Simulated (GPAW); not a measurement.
# A GW run on BaLiF3 (Pm-3m) in GPAW, with inputs changed

A base run on BaLiF3 (Pm-3m), then changed inputs.

Method: LDA and many-body steps on it, plane waves, in GPAW 26.7.0.

## 1. The starting structure

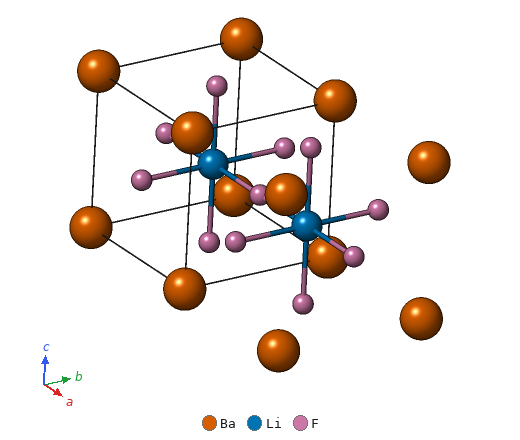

The starting structure, seen from a free direction (barium orange, lithium blue, fluorine pink). 2×1×1 cells are drawn. Some periodic images of atoms are drawn too.

Structure file:

```cif
data_structure
_symmetry_space_group_name_H-M 'Pm-3m'
_symmetry_Int_Tables_number 221
_cell_length_a 3.9886
_cell_length_b 3.9886
_cell_length_c 3.9886
_cell_angle_alpha 90.000
_cell_angle_beta 90.000
_cell_angle_gamma 90.000
_cell_volume 63.45
loop_
_atom_site_label
_atom_site_type_symbol
_atom_site_symmetry_multiplicity
_atom_site_Wyckoff_symbol
_atom_site_fract_x
_atom_site_fract_y
_atom_site_fract_z
_atom_site_occupancy
Ba1 Ba 1 a 0.00000 0.00000 0.00000 1
Li1 Li 1 b 0.50000 0.50000 0.50000 1
F1 F 3 c 0.00000 0.50000 0.50000 1
```

The cell and positions are those that the Materials Project relaxed with its own functionals (PBE, PBE+U or r2SCAN), kept fixed. Spin-orbit coupling is left out unless a step names it.

## 2. Base

This step: GPAW 26.7.0; G0W0 on LDA, plane waves, PAW.

G0W0 replaces the xc potential by the self-energy, built once from these orbitals. Only a window of levels is corrected, while the sums run over the empty bands that the input names.

Input file run.py:

```python
import json
import numpy as np
from gpaw.mpi import world
from gpaw.response.g0w0 import G0W0

gw = G0W0('full.gpw',
    filename='gw',
    kpts=[0],
    bands=(14, 18),
    ecut=48,
    nbands=47,
    integrate_gamma='WS',
    ppa=True)
gw.calculate()
res = {mode: {k: v for k, v in r.items() if k != 'sigma_eskwn'}
       for mode, r in gw.all_results.items()}

if world.rank == 0:
    with open('result.json', 'w') as f:
        json.dump(res, f, default=lambda x: x.tolist())
```

Run with:

```bash
> mpirun -n 4 gpaw python run.py
```

Numbers of over 12 decimals in the logs are rounded to 6 here.

Log:

```text
Using integrator: PointIntegrator
FrequencyGridDescriptor(from 0.000+0.000j to 0.000+27.211j eV, 2 points)
Nonperiodic BCs:  [False False False]
Using integrator: PointIntegrator
FrequencyGridDescriptor(from 0.000+0.000j to 0.000+27.211j eV, 2 points)
Nonperiodic BCs:  [False False False]
  ___  _ _ _
 |   || | | |
 | | || | | |
 |__ ||_____|
 |___|

BZ k-points: Symmetries present (total): 48

  [... matrices ...]
64 k-points: 4 x 4 x 4 Monkhorst-Pack grid + [1/8,1/8,1/8]
10 k-points in the irreducible part of the Brillouin zone
       k-points in crystal coordinates                weights
   0:     0.00000000    0.00000000    0.00000000          1/64
   1:     0.25000000    0.00000000    0.00000000          6/64
   2:     0.25000000    0.25000000    0.00000000         12/64
   3:     0.25000000    0.25000000    0.25000000          8/64
   4:     0.50000000    0.00000000    0.00000000          3/64
   5:     0.50000000    0.25000000    0.00000000         12/64
   6:     0.50000000    0.25000000    0.25000000         12/64
   7:     0.50000000    0.50000000    0.00000000          3/64
   8:     0.50000000    0.50000000    0.25000000          6/64
   9:     0.50000000    0.50000000    0.50000000          1/64

Distributing spins, k-points and bands (1 x 1 x 4) over 4 processes
Number of blocks: 1

Quasi particle states:
k-points (IBZ indices): [0]
Band range: (14, 18)
  [... matrices ...]
Computational parameters:
Plane wave cut-off: 48 eV
Number of bands: 47
Coulomb cutoff: None
Broadening: 0.1 eV

fxc modes: GW
Kernel: RPA
Using Godby-Needs plasmon-pole approximation:
  Fitting energy: i*E0, E0 = 1.000 Hartree
Summing all q:

Calculating screened Coulomb potential
No Coulomb truncation
FrequencyGridDescriptor(from 0.000+0.000j to 0.000+27.211j eV, 2 points)
Removing empty qpoint cache files...

Calculating chi0 body with:
    Ground state adapter containing:
    Number of spins: 1
    Number of kpoints: 64
    Number of irreducible kpoints: 10
    Number of completely occupied states: 16
    Number of partially occupied states: 16
    Occupied states memory: 3.375 M / cpu

    Linear response parametrization:
    q_c: [0.0, 0.0, 0.0]
    Number of frequency points: 2
    Planewave cutoff: 48.0
    Number of bands: 47
    Number of planewaves: 57
    Broadening (eta): 1e-06
    comm.size: 4
    kncomm.size: 4
    blockcomm.size: 1

    Memory estimate of potentially large arrays:
        chi0_wGG: 0.099152 M / cpu
Integrating chi0 body.

Symmetries of q_c:
    Direct symmetries (Uq -> q): 48
    Indirect symmetries (TUq -> q): 0
In total 48 allowed symmetries.

  [... matrices ...]
10 groups of equivalent kpoints. 84.375% reduction.

Integral kind: response function
Integrating chi0 head and wings.

Symmetries of q_c:
    Direct symmetries (Uq -> q): 48
    Indirect symmetries (TUq -> q): 0
In total 48 allowed symmetries.

  [... matrices ...]
10 groups of equivalent kpoints. 84.375% reduction.

Integral kind: response function wings

Calculating chi0 body with:
    Ground state adapter containing:
    Number of spins: 1
    Number of kpoints: 64
    Number of irreducible kpoints: 10
    Number of completely occupied states: 16
    Number of partially occupied states: 16
    Occupied states memory: 3.375 M / cpu

    Linear response parametrization:
[... the further q-points ...]

Results:
f:      Occupation numbers
eps:     KS-eigenvalues [eV]
vxc:     KS vxc [eV]
exx:     Exact exchange [eV]
sigma:   Self-energies [eV]
dsigma:  Self-energy derivatives
Z:       Renormalization factors
qp:      QP-energies [eV]

k-point 0 (0): (0.000, 0.000, 0.000)                GW
band       f     eps     vxc     exx   sigma  dsigma       Z      qp
                                                                   GW
  14   1.000   2.855 -24.268 -31.520   5.057  -0.230   0.813   1.071
  15   1.000   2.855 -24.268 -31.521   5.057  -0.230   0.813   1.070
  16   0.000   9.360 -11.641  -6.271  -2.893  -0.132   0.883  11.549
  17   0.000   9.360 -11.641  -6.271  -2.893  -0.132   0.883  11.549
```

Wall time 17 s (4 MPI ranks of Arm Neoverse V1, shared host); peak memory 1.4 GiB.

Numbers from this step:

```
G0W0 gap on the points computed              : 10.48 eV
least direct G0W0 gap on the computed points : 10.48 eV
Z at the valence top                         : 0.8128
Z at the conduction bottom                   : 0.8833
starting gap on the mesh                     : 6.505 eV
k of the valence top                         : 0, 0, 0
k of the conduction bottom                   : 0, 0, 0
```

The gap on the mesh goes from 6.51 eV to 10.48 eV, a correction of +3.97 eV.

## 3. Correction for sheets without truncation

Changes to run.py since step 2:

```diff
@@ -9,6 +9,7 @@
     bands=(14, 18),
-    ecut=48,
-    nbands=47,
-    integrate_gamma='WS',
-    ppa=True)
+    ecut=64,
+    nbands=73,
+    integrate_gamma='sphere',
+    ppa=True,
+    q0_correction=True)
 gw.calculate()
```

Run with:

```bash
> mpirun -n 4 gpaw python run.py
```

Log:

```text
Using integrator: PointIntegrator
FrequencyGridDescriptor(from 0.000+0.000j to 0.000+27.211j eV, 2 points)
Nonperiodic BCs:  [False False False]
Using integrator: PointIntegrator
FrequencyGridDescriptor(from 0.000+0.000j to 0.000+27.211j eV, 2 points)
Nonperiodic BCs:  [False False False]

--- the script ended with ---
AssertionError
```

Elapsed: 13 s, on 4 MPI ranks; peak memory 0.57 GiB.

The run stopped with an error after 13 s.

The fault put into this input: correction for sheets without truncation.

## 4. The runs together

Times are wall times on 4 MPI ranks of Arm Neoverse V1, shared host, good to a factor of about two.

```csv
run,mesh,bands,screening cutoff (eV),DFT gap (eV),gap on the mesh (eV),direct (eV),time
base,4×4×4,47,48,6.505,10.478,10.478,17 s
```

## 5. Outcome

| Item | Value |
| --- | --- |
| base | 10.478 eV |
| known limits | not at the basis limit; no spin-orbit coupling; coarse k mesh |

What this shows: Bands and cutoff are finite, so the gap is not at the basis limit. The miss can reach some tenths of an eV and take either sign; the mesh is an error of its own. These stock PAW sets were not made for GW. In the G0W0 run levels were corrected at 1 k point alone, so a gap called «on the mesh» is the least over those, and an edge elsewhere would be missed. The 4×4×4 mesh is coarse for this cell, which bears on the long-range parts of exchange and screening. This is the ideal cubic cell; many perovskites, halides above all, are cubic only on average, and local tilts or off-centring can widen the gap. The many-body steps are scalar-relativistic: spin-orbit coupling is not in them.

[Paths, hosts, dates, memory and timing lines, banners, echoed tables and standing remarks are left out of the program output.]

[Logs are printed without paths, hosts, clocks, repeated set-up lines and the standing remarks that a program may print on its own settings, such as how far it seeks lower states.]

[Runs of the session that timed out or met a known fault of the program may be left out.]

[Hosts, paths, dates, database ids (printed as entryN), source tags and the programs' standing remarks are cut or masked in the printed files.]
